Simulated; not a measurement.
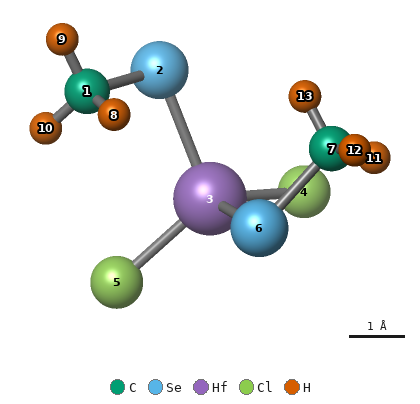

*The structure as given in the input (ball-and-stick view, seen at a tilt; atoms are numbered from 1 in the order of the input). Sticks mark near contacts.*

## Single-point calculation, with input and output: C$_{2}$H$_{6}$Cl$_{2}$HfSe$_{2}$

- system: C$_{2}$H$_{6}$Cl$_{2}$HfSe$_{2}$, SMILES C[Se][Hf]([Cl])([Cl])[Se]C
- method: RKS PBE0-D4/def2-TZVPP

The geometry comes from this level: PBE0-D4/def2-TZVP.

**Log**
```
Functional definition: PBE0
  name "PBE0"
  cite "Adamo & Barone, J. Chem. Phys. 110, 6158 (1999) doi:10.1063/1.478522"
  cite "Perdew, Burke & Ernzerhof, Phys. Rev. Lett. 77, 3865 (1996) doi:10.1103/PhysRevLett.77.3865"
  parent pbe
  parameter a = 0.25
  parameter kappa = 0.804
  parameter beta = 0.06672455060314922
  exchange = (1 - a)*pbe_x(kappa = kappa, mu = beta*pi^2/3) + a*exact_x
  correlation = pbe_c(beta = beta)
2592 factors; their error is unknown
mean field evaluation 1: about -159195.7841 eV, gradient 6.2e1 eV
mean field evaluation 2: about -159185.0807 eV, gradient 8.5e1 eV
mean field evaluation 4: about -159204.3851 eV, gradient 8.8e0 eV
mean field evaluation 8: about -159204.5931 eV, gradient 2.9e-1 eV
mean field evaluation 16: about -159205.4776 eV, gradient 1.3e-3 eV
mean field -159205.47760273 eV, -5850.6933885518 hartree, gradient 4.4e-5 eV, S^2 0.000000; 0 other end points of the search recorded, 0 dependent functions left out
reference -159205.47764112 eV, -5850.6933899626 hartree; 66, 66 occupied and 316, 316 virtual orbitals, 2592 factors
Total energy: -159205.89409661 eV, -5850.7086944194 hartree
```

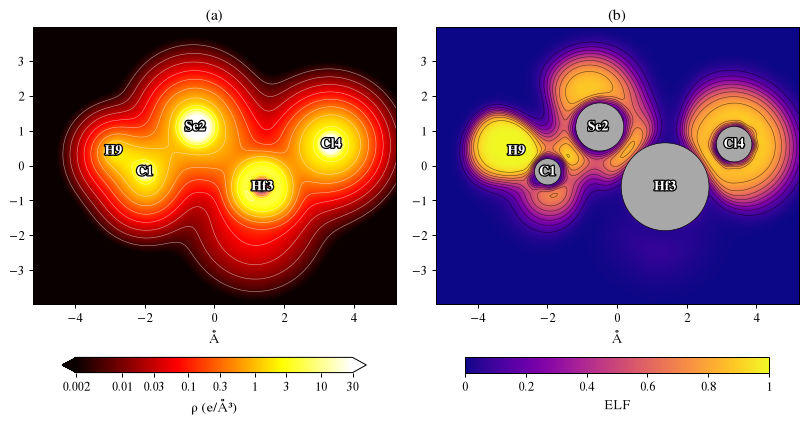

*(a) total electron density; (b) electron localisation function on the plane of atoms C1, Se2 and Hf3. Grey discs, where drawn, cover atomic cores.*

The section cuts through C, Se, Hf, Cl and H sites. Hf–Se (2.54 Å): ρ is about 0.56 e/Å³ halfway; the ELF peaks at about 0.80 in the valence shell of Se, 1.0 Å from its nucleus, and is about 0.60 at the midpoint.

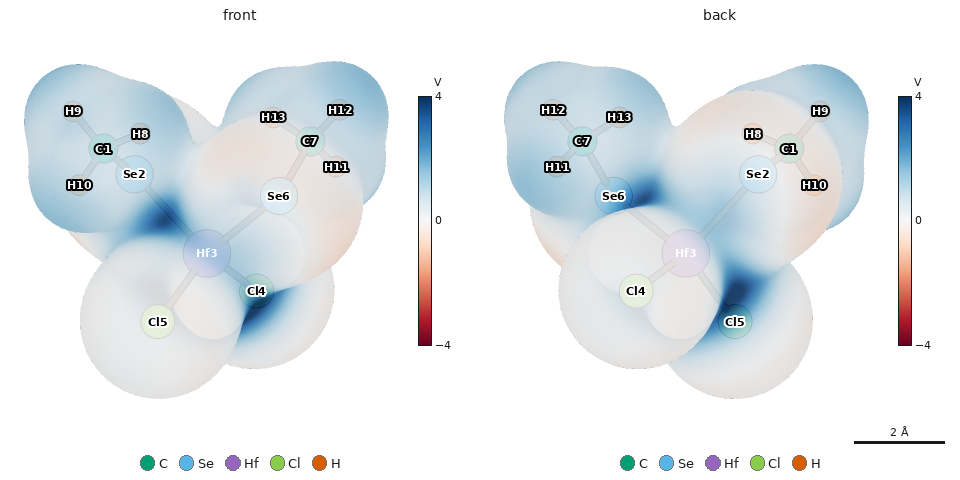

*The molecular electrostatic potential painted on the density surface at 0.004 e/bohr³, seen at a tilt and from behind; the colour scale runs from red (negative) to blue (positive).*

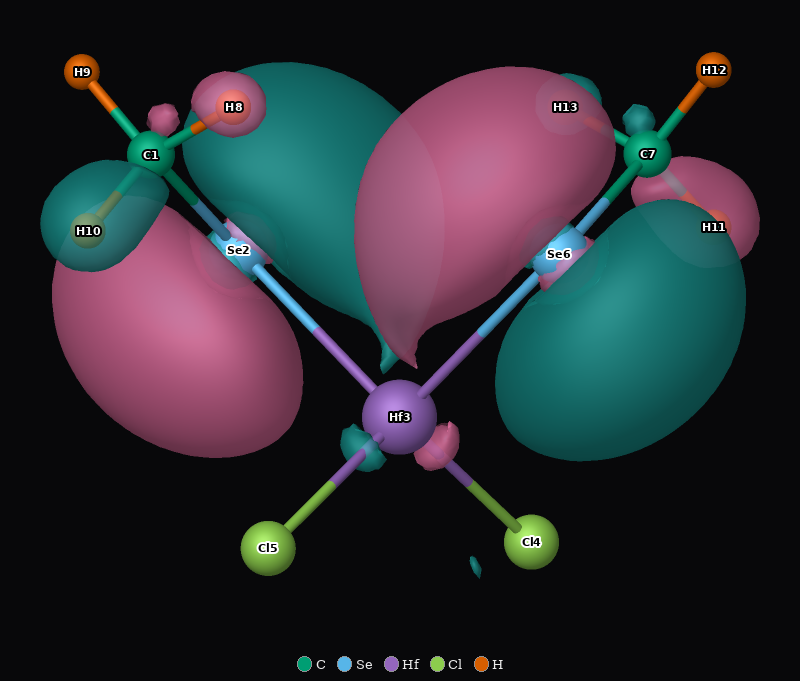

*One frontier orbital at ±0.08 Å⁻³ᐟ² (teal and pink are the two phases), seen face on.*

The HOMO, at −6.90 eV. By Hirshfeld shares it lies mainly on Se2 (40 %), Se6 (40 %) and Hf3 (10 %).

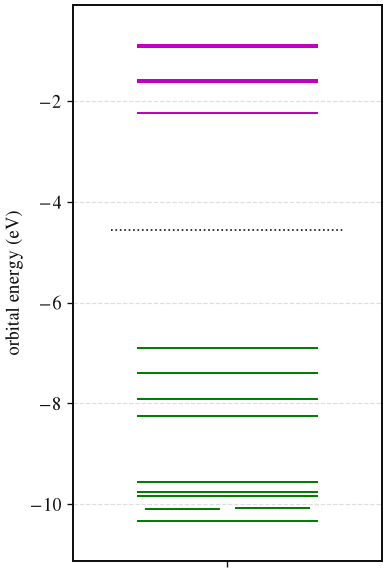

*Orbital energies near the frontier; the dotted line parts filled from empty levels, and levels within 0.02 eV of each other stand side by side.*

Highest filled −6.90 eV, lowest empty −2.23 eV, 4.67 eV apart.

This output came from the following input.

**Input file**
```yaml
crystal:
  periodic: [false, false, false]
  atoms:
    - {symbol: C, position_ang: [1.811024, -0.710207, 1.529066]}
    - {symbol: Se, position_ang: [1.737252, -0.930232, -0.429107]}
    - {symbol: Hf, position_ang: [0.535476, 1.251942, -0.933455]}
    - {symbol: Cl, position_ang: [0.182394, 1.265857, -3.237169]}
    - {symbol: Cl, position_ang: [1.663781, 3.060028, 0.010162]}
    - {symbol: Se, position_ang: [-1.668953, 1.080619, 0.319809]}
    - {symbol: C, position_ang: [-2.339161, -0.525203, -0.608093]}
    - {symbol: H, position_ang: [0.806370, -0.582640, 1.926623]}
    - {symbol: H, position_ang: [2.255207, -1.623766, 1.919201]}
    - {symbol: H, position_ang: [2.437453, 0.141014, 1.785599]}
    - {symbol: H, position_ang: [-2.540078, -0.294695, -1.651600]}
    - {symbol: H, position_ang: [-3.265170, -0.799433, -0.106822]}
    - {symbol: H, position_ang: [-1.615594, -1.333283, -0.524205]}
basis:
  gaussian: {orbitals: def2-TZVPP}
hamiltonian: {xc: pbe0, dispersion: d4}
output: {orbitals: {seedname: orbitals}}
```

Launched with:
```bash
dft run in.yaml --threads 4 --pin off --events-out ev --progress --plain --max-ram 66560MiB --backend cuda --devices 0, --max-vram 37GiB
```

**Summary**

| quantity | value |
| --- | --- |
| outcome | converged |
| total energy | −159205.8941 eV |
| mean-field energy | −159205.4776 eV |
| dispersion energy | −0.4165 eV |
| SCF solution under orbital rotations | stable |
| HOMO | −6.90 eV |
| LUMO | −2.23 eV |
| hardware | 4 CPU threads and a GPU, shared host |
| wall time | 4.9 s (CPU time 4.8 s) |
| peak memory | 0.9 GiB |

Hardware used: one NVIDIA H100 GPU, with 4 threads of AMD EPYC 7R13. The machine and GPU were shared with other jobs. The program was a development build.
